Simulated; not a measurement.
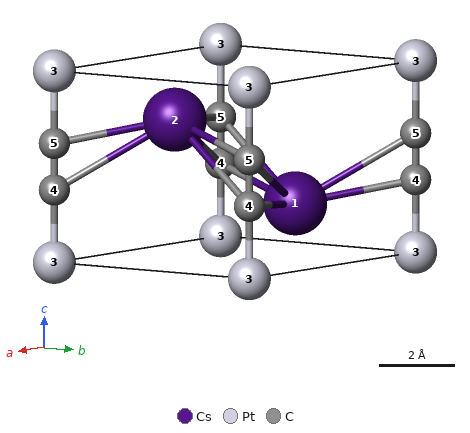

**Figure 1.** The structure as given in the input (ball-and-stick view of the cell of the calculation, seen at an oblique angle; atoms are numbered from 1 in the order of the input). An atom can appear more than once, as a periodic image.

# Cs₂PtC₂: single-point calculation

The run: single-point calculation of Cs₂PtC₂ (P-3m1, 5 atoms in the cell). Method and program: DFT, PBE, plane waves, norm-conserving potentials, no spin polarisation.

The structure derives from an entry of the Crystallography Open Database. Figures and captions count atoms from 1; the log counts them from 0 in places.

### Input file
```yaml
crystal:
  lattice:
    - [5.628923205126, 7.885092949581e-11, 1.508903704146e-19]
    - [-2.814461602631, 4.874790491551, -1.131677778108e-19]
    - [1.401513437348e-19, -4.045820801399e-20, 5.231586544766]
  atoms:
    - { symbol: Cs, position: [0.3333333333333, 0.6666666666667, 0.2724745496527] }
    - { symbol: Cs, position: [0.6666666666667, 0.3333333333333, 0.7275254503473] }
    - { symbol: Pt, position: [-6.005662245424e-36, -7.735357027128e-36, -2.736732541906e-19] }
    - { symbol: C, position: [-9.823808915863e-20, 3.929523566326e-20, 0.3785099757945] }
    - { symbol: C, position: [9.823808915863e-20, -3.929523566326e-20, 0.6214900242055] }
basis:
  ecutwfc: 420
  ecutrho_ratio: 4
kpoints:
  mp_grid: { grid: [6, 6, 6] }
hamiltonian:
  xc: pbe
  pseudopotentials: { kind: nc }
scf:
  occupations: { method: tetrahedron }
output:
  forces: true
  stress: true
  write_density: true
  write_potential: true
  elf: true
  volumetric_format: npy
```

Run as:
```bash
dft run input.yaml --threads 4 --pin off --max-ram 8192MiB --backend cpu --events-out ev --progress --plain --runs-dir out
```

### Output
```
Warning: output.forces, output.stress, relax.cell or npt_langevin: where a Kohn–Sham band that disperses or a degenerate level is filled in part under the method tetrahedron, the forces or the stress that this run publishes need not agree with its energy (scf.occupations.method in the input reference, under Limitations); prefer a smearing scheme for the forces or the stress
Warning: basis.ecutwfc = 420 eV is below the records' recommended 1142.878222 eV, and the density's cutoff is lower with it unless basis.ecutrho_ratio is high enough to keep the records' density cutoff: compare with a run at a higher cutoff
Warning: basis.ecutrho_ratio = 4 (ecutrho = 1680 eV) is below the records' recommended 4571.512889 eV
Engine: dft, aarch64-unknown-linux-gnu
Pseudopotentials: kind: nc
Pseudopotential: Cs, nc, valence charge 9, recommended cutoff 680.284656 eV (normal), Cs.nc.paw
Pseudopotential: Pt, nc, valence charge 18, recommended cutoff 1142.878222 eV (normal), Pt.nc.paw
Pseudopotential: C, nc, valence charge 4, recommended cutoff 1115.666836 eV (normal), C.nc.paw
Functional definition: PBE
  parameter kappa = 0.804
  parameter beta = 0.06672455060314922
  exchange = pbe_x(kappa = kappa, mu = beta*pi^2/3)
  correlation = pbe_c(beta = beta)
Crystal: 5 atoms, lattice volume = 143.554 Å³
Basis set: ecut = 420 eV, 2801 PW (Γ), exchange–correlation on 80×80×72 points (8 copies of the dense FFT grid, shifted against one another)
Bands: 27, of which v1, the nominal top of the filled ones, is band 22 counted from 1 (21 counted from 0)
Symmetry: 12 space group operations
Space group: P-3m1 (ITA 164), of the structure as read, at distance tolerance 5.2e-5 Å
k-points: 34 of 216
Non-local potential: Cs, projectors of the file, l = 0: 2, l = 1: 2, l = 2: 2, l = 3: 2
Non-local potential: Pt, projectors of the file, l = 0: 2, l = 1: 2, l = 2: 2, l = 3: 2
Non-local potential: C, projectors of the file, l = 0: 2, l = 1: 2
Initial density: superposition of atomic densities (chi_scale 0.1, normalization cell, long waves kept (reshape's long-wave potential 0.00 eV rms))
Initial wavefunctions: pseudopotential atomic-orbital guess
Functional: x = pbe(κ = 0.804, μ = 0.2195149727645171), c = pbe(β = 0.06672455060314922)
SCF iter   1: F=—  HF=-5143.084523 eV  |F-HF|=—  |Δ(HF+E_count)|=         —  Δρ=1.66e-1  dr2=6.84e1  ethr=3.10e-3  ⟨swp⟩=8.9  Hψ=5231  notcnv=0
preconditioner: auto → Kerker (q_TF=auto, 2.240 Å⁻¹)  [metal: no gap  n_scr=26 (ndim 8)  ℏωp=17.5 eV  f_vac=0.000]
SCF iter   2: F=—  HF=-5136.814294 eV  |F-HF|=—  |Δ(HF+E_count)|=    6.27e0  Δρ=6.24e-2  dr2=6.22e0  ethr=3.10e-3  ⟨swp⟩=5.6  Hψ=3126  notcnv=0  defer=14
preconditioner: auto → Resta (q_TF=auto, 2.240 Å⁻¹)  ε∞=4.4  [insulator: Δε(μ)=2.149 eV  Ē_g=9.550 eV  n_scr=26 (ndim 8)  ℏωp=17.5 eV  f_vac=0.000  ε∞_Penn≈4.4]
SCF iter   3: F=—  HF=-5135.467929 eV  |F-HF|=—  |Δ(HF+E_count)|=    1.35e0  Δρ=2.76e-2  dr2=9.64e-1  ethr=3.10e-3  ⟨swp⟩=2.9  Hψ=1681  notcnv=0  defer=34
SCF iter   4: F=—  HF=-5135.291849 eV  |F-HF|=—  |Δ(HF+E_count)|=   1.76e-1  Δρ=7.42e-3  dr2=1.12e-1  ethr=2.19e-3  ⟨swp⟩=2.8  Hψ=1708  notcnv=0  defer=34
SCF iter   5: F=—  HF=-5135.286192 eV  |F-HF|=—  |Δ(HF+E_count)|=   5.66e-3  Δρ=1.90e-3  dr2=1.05e-2  ethr=2.55e-4  ⟨swp⟩=2.4  Hψ=1373  notcnv=0  defer=34
SCF iter   6: F=—  HF=-5135.289349 eV  |F-HF|=—  |Δ(HF+E_count)|=   3.16e-3  Δρ=5.29e-4  dr2=6.10e-4  ethr=2.39e-5  ⟨swp⟩=3.9  Hψ=1721  notcnv=0  defer=34
SCF iter   7: F=—  HF=-5135.289704 eV  |F-HF|=—  |Δ(HF+E_count)|=   3.55e-4  Δρ=1.12e-4  dr2=2.57e-5  ethr=1.39e-6  ⟨swp⟩=4.3  Hψ=1837  notcnv=0  defer=34
SCF iter   8: F=—  HF=-5135.289874 eV  |F-HF|=—  |Δ(HF+E_count)|=   1.70e-4  Δρ=6.95e-5  dr2=1.27e-5  ethr=5.85e-8  ⟨swp⟩=5.1  Hψ=2169  notcnv=0  defer=35
SCF iter   9: F=—  HF=-5135.289876 eV  |F-HF|=—  |Δ(HF+E_count)|=   2.37e-6  Δρ=1.98e-5  dr2=1.39e-6  ethr=2.88e-8  ⟨swp⟩=3.7  Hψ=1594  notcnv=0  defer=34
SCF iter  10: F=-5135.289876 eV  HF=-5135.289876 eV  |F-HF|=3.61e-9  |Δ(HF+E_count)|=   4.78e-8  Δρ=2.43e-6  dr2=1.35e-8  ethr=2.27e-10  ⟨swp⟩=15.5  Hψ=9038  notcnv=0
SCF 1 converged in 10 iterations: F = -5135.289876 eV  dr2 = 1.35e-8
```

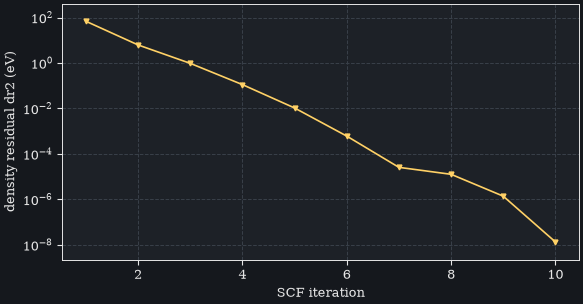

**Figure 2.** Convergence of the self-consistent field: density residual dr2 against the SCF iteration. The residual falls at every step.

```
SCF converged after 10 iterations
Stability not checked: this state was not tested for a lower state beside it, because cold or Methfessel-Paxton smearing, or corrected tetrahedra, fill the levels in a way that the test cannot read (fill_not_monotonic; see scf.lower_state_search)
Free energy (F): -5135.289876 eV
Harris-Foulkes:  -5135.289876 eV  (|F-HF|=3.61e-9)
Internal energy: -5135.289876 eV  (E = F + TS)
E sigma→0 (E₀):  -5135.289876 eV
Fermi energy:    7.050464 eV
--- Per-component energies (eV) ---
  E_band       = -460.862755
  E_kinetic    = 1493.697986
  E_local      = -4704.935588  (includes V_loc(G=0)·N_el)
  E_nonlocal   = 412.906236
  E_hartree    = 1588.945074
  E_xc         = -1134.095343
  E_vxc        = -840.417666  (∫ρ·V_xc dr)
  E_ewald      = -2791.808242
  E_smearing   = -0.000000  (= −TS)
  E_closure    = -0.000000  (closes the sum)
  Σ components = -5135.289876   (vs F -5135.289876, Δ=0.00e0)
--- Forces (eV/Å), atoms counted from 1 ---
  atom   1  Cs    -0.00000000     0.00000000     0.01311648
  atom   2  Cs     0.00000000    -0.00000000    -0.01311648
  atom   3  Pt     0.00000000    -0.00000000     0.00000000
  atom   4  C     -0.00000000    -0.00000000    -0.95828747
  atom   5  C      0.00000000     0.00000000     0.95828747
  max |Σ_I F_I| component: 3.59e-17 eV/Å
--- Stress (GPa, compression-positive) ---
        1.455119      -0.000000      -0.000000
       -0.000000       1.455119       0.000000
       -0.000000       0.000000       5.835867
  P = ⅓ Tr σ = 2.9154 GPa (29.154 kbar)
--- Band table (eV; the first three rows and the last of 34) ---
  k-point 0: bands = ["-88.1817", "-44.6850", "-44.1416", "-44.1416", "-15.0445", "-14.8420", "-6.7586", "-2.2168", "-2.0697", "-2.0697", "-1.5831", "-1.5831", "-1.5200", "0.9041", "1.6531", "4.3741", "4.3741", "4.4349", "4.4349", "5.2052", "5.5101", "5.5101", "9.4494", "10.2976", "10.9678", "10.9678", "11.4635"]
  k-point 1: bands = ["-88.2421", "-44.6929", "-44.1440", "-44.1440", "-15.0321", "-14.8529", "-6.7159", "-2.2036", "-2.0374", "-2.0374", "-1.6136", "-1.6136", "-1.6033", "-0.0464", "2.7636", "3.7114", "3.7114", "5.2714", "5.2919", "5.2919", "5.5183", "5.5183", "9.7208", "10.0630", "10.0630", "10.5262", "11.6624"]
  k-point 2: bands = ["-88.1760", "-44.6892", "-44.1413", "-44.1413", "-15.0007", "-14.8814", "-6.6054", "-2.1467", "-1.9512", "-1.9512", "-1.7988", "-1.6956", "-1.6956", "-0.8790", "3.2873", "3.2873", "4.0415", "5.4068", "5.5076", "5.5076", "6.3103", "6.3103", "9.0160", "9.0160", "10.3856", "11.2136", "11.5251"]
  k-point 33: bands = ["-88.1345", "-44.6878", "-44.1376", "-44.1376", "-14.9339", "-14.9339", "-6.6120", "-2.3915", "-2.3915", "-2.1260", "-1.8267", "-1.4673", "-1.4673", "-0.7677", "3.2567", "3.2567", "4.8275", "5.4572", "5.4572", "5.5981", "6.9533", "6.9533", "8.8606", "8.8606", "11.2931", "11.2931", "11.6526"]
```

### File rho_z.tsv
```
# z_ang	rho[e/angstrom^3]
# format = dft-planar-average/11
# lattice	5.628923205	0.000000000	0.000000000
# lattice	-2.814461603	4.874790492	-0.000000000
# lattice	-0.000000000	0.000000000	5.231586545
# sites	5
# site	55	-0.000000000	3.249860328	1.425474188
# site	55	2.814461603	1.624930164	3.806112357
# site	78	-0.000000000	-0.000000000	-0.000000000
# site	6	-0.000000000	0.000000000	1.980207696
# site	6	0.000000000	-0.000000000	3.251378848
0.000000	5.648169e-1
0.145322	5.671346e-1
0.290644	5.434950e-1
0.435966	4.580152e-1
0.581287	3.465385e-1
0.726609	2.724925e-1
0.871931	2.446912e-1
1.017253	2.374189e-1
1.162575	2.367639e-1
1.307897	2.423690e-1
1.453218	2.546906e-1
1.598540	2.684370e-1
1.743862	2.736340e-1
1.889184	2.661998e-1
2.034506	2.539345e-1
2.179828	2.416501e-1
2.325150	2.243829e-1
2.470471	2.048306e-1
2.615793	1.960173e-1
2.761115	2.048306e-1
2.906437	2.243829e-1
3.051759	2.416501e-1
3.197081	2.539345e-1
3.342403	2.661998e-1
3.487724	2.736340e-1
3.633046	2.684370e-1
3.778368	2.546906e-1
3.923690	2.423690e-1
4.069012	2.367639e-1
4.214334	2.374189e-1
4.359655	2.446912e-1
4.504977	2.724925e-1
4.650299	3.465385e-1
4.795621	4.580152e-1
4.940943	5.434950e-1
5.086265	5.671346e-1
```

### File v_z.tsv
```
# z_ang	v_es[eV]	v_tot[eV]
# format = dft-planar-average/11
# xc	pbe
# density_cutoff_ev	1680
# datasets	Cs=:simpson_from_first_knot	Pt=:simpson_from_first_knot	C=:simpson_from_first_knot
# lattice	5.628923205	0.000000000	0.000000000
# lattice	-2.814461603	4.874790492	-0.000000000
# lattice	-0.000000000	0.000000000	5.231586545
# sites	5
# site	55	-0.000000000	3.249860328	1.425474188
# site	55	2.814461603	1.624930164	3.806112357
# site	78	-0.000000000	-0.000000000	-0.000000000
# site	6	-0.000000000	0.000000000	1.980207696
# site	6	0.000000000	-0.000000000	3.251378848
0.000000	-1.135337e0	-1.042922e1
0.145322	-6.530368e-1	-9.874830e0
0.290644	7.282181e-1	-8.314239e0
0.435966	2.545520e0	-6.257697e0
0.581287	3.904555e0	-4.667377e0
0.726609	4.219595e0	-4.174216e0
0.871931	3.661330e0	-4.700981e0
1.017253	2.610726e0	-5.884260e0
1.162575	1.447808e0	-7.238179e0
1.307897	4.938810e-1	-8.323361e0
1.453218	-1.366363e-1	-9.027142e0
1.598540	-4.291049e-1	-9.371704e0
1.743862	-1.280332e-1	-9.038741e0
1.889184	6.909551e-1	-8.104526e0
2.034506	2.058455e0	-6.542552e0
2.179828	3.813524e0	-4.542501e0
2.325150	5.343445e0	-2.778966e0
2.470471	6.508482e0	-1.445489e0
2.615793	6.948951e0	-9.407750e-1
2.761115	6.508482e0	-1.445489e0
2.906437	5.343445e0	-2.778966e0
3.051759	3.813524e0	-4.542501e0
3.197081	2.058455e0	-6.542552e0
3.342403	6.909551e-1	-8.104526e0
3.487724	-1.280332e-1	-9.038741e0
3.633046	-4.291049e-1	-9.371704e0
3.778368	-1.366363e-1	-9.027142e0
3.923690	4.938810e-1	-8.323361e0
4.069012	1.447808e0	-7.238179e0
4.214334	2.610726e0	-5.884260e0
4.359655	3.661330e0	-4.700981e0
4.504977	4.219595e0	-4.174216e0
4.650299	3.904555e0	-4.667377e0
4.795621	2.545520e0	-6.257697e0
4.940943	7.282181e-1	-8.314239e0
5.086265	-6.530368e-1	-9.874830e0
```

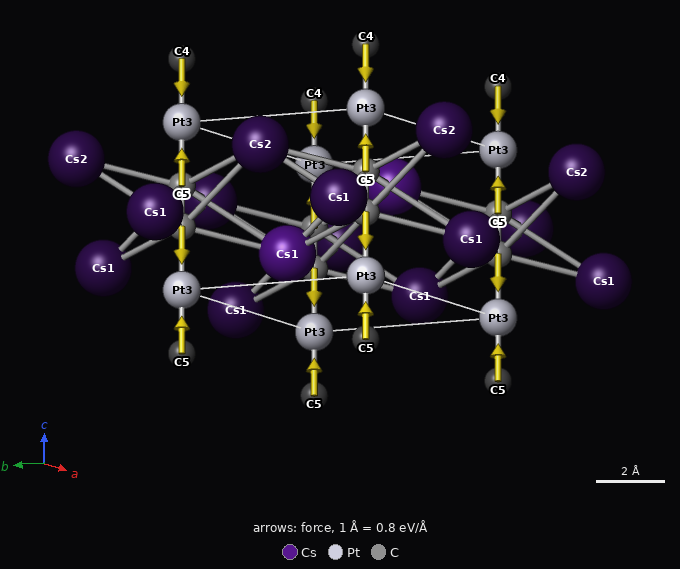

**Figure 3.** Forces on the atoms as yellow arrows (ball-and-stick view of the cell of the calculation, seen at an oblique angle; neighbours outside the cell are drawn fainter; atoms are numbered from 1 in the order of the input); the smallest are left out. The largest act on C4, C5 (0.96 eV/Å). The geometry is not a stationary point of this energy.

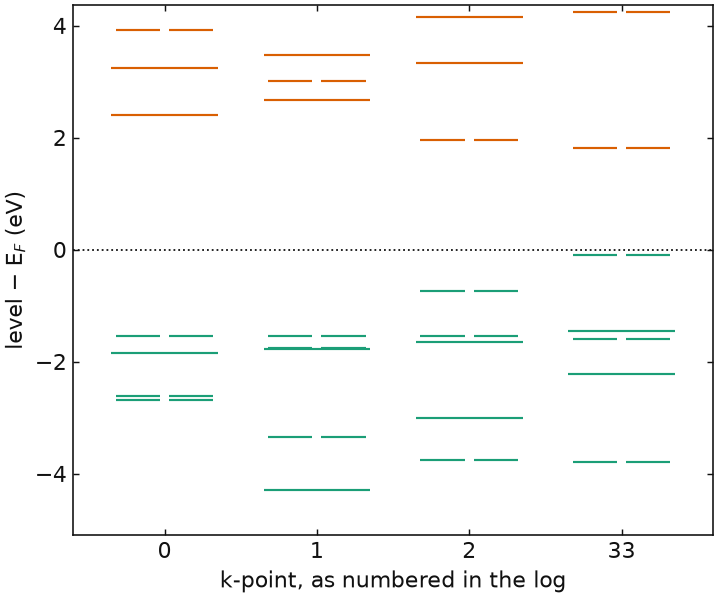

**Figure 4.** Kohn–Sham levels near the Fermi level (dotted) at the few k-points that the log prints; levels within 0.02 eV of each other stand side by side. Among these points the highest filled and lowest empty levels are 1.91 eV apart; the gap on the full mesh, 1.31 eV, has an edge at a point that isn't printed.

### Key numbers

| quantity | value |
| --- | --- |
| outcome | converged |
| space group (tolerance 0.01 Å) | P-3m1 (164) |
| electrons treated | 44 |
| free energy | −5135.2899 eV |
| Fermi energy | 7.050 eV |
| gap on the k-point mesh | 1.31 eV |
| pressure | 2.92 GPa |
| largest force (length of the vector) | 0.958 eV/Å |
| hardware | 4 threads of Arm Neoverse N1, 24 GiB of memory available, shared host |
| wall time | 5.5 s (CPU time 21 s) |
| peak memory | 0.41 GiB |

Settings chosen away from the usual ones: hamiltonian.pseudopotentials = {"kind": "nc"}, scf.occupations.width = null, scf.occupations.method = "tetrahedron". Warnings of the run: the cutoff is below the recommended one. Spin–orbit coupling is left out, which matters for Pt.
